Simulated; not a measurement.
# La₂O₃: zone-centre modes as displacements

La₂O₃ in the trigonal space group P3̄m1; a = 3.940 Å and c = 6.188 Å. Drawn are three of the zone-centre modes. The arrows give direction and relative size of each atom's displacement. Modes computed with PBE, with spin–orbit coupling by linear response (a plane-wave cutoff of 600 eV and 6 × 6 × 4 k-points), at the computed lattice constants.

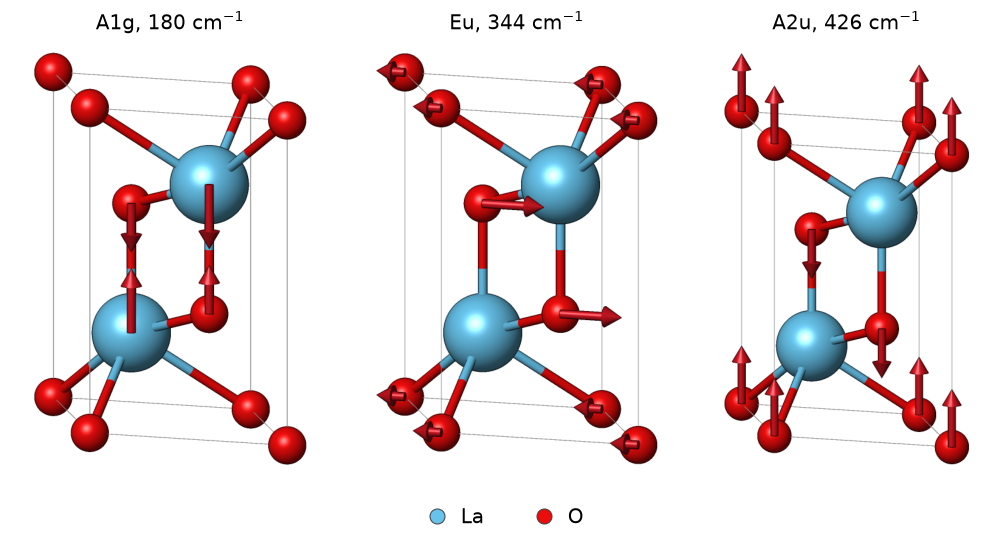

- The A1g mode at 180 cm⁻¹: La has 94 % of the kinetic energy. It absorbs no infrared light.
- The Eu mode at 344 cm⁻¹ is twofold, so the motion can also point elsewhere; in it O has 94 % of the kinetic energy. It absorbs infrared light.
- The A2u mode at 426 cm⁻¹: O has 99 % of the kinetic energy. It absorbs infrared light.
- The electric field that a polar vibration sets up near the zone centre splits off a longitudinal mode at a higher frequency, which isn't drawn here.

Run time: 4.7 min on 8 threads of Arm Neoverse V2, shared host (DFPT phonons, PBE, spin-orbit, La2O3, 5 atoms, k-mesh 6×6×4, cutoff 600 eV).
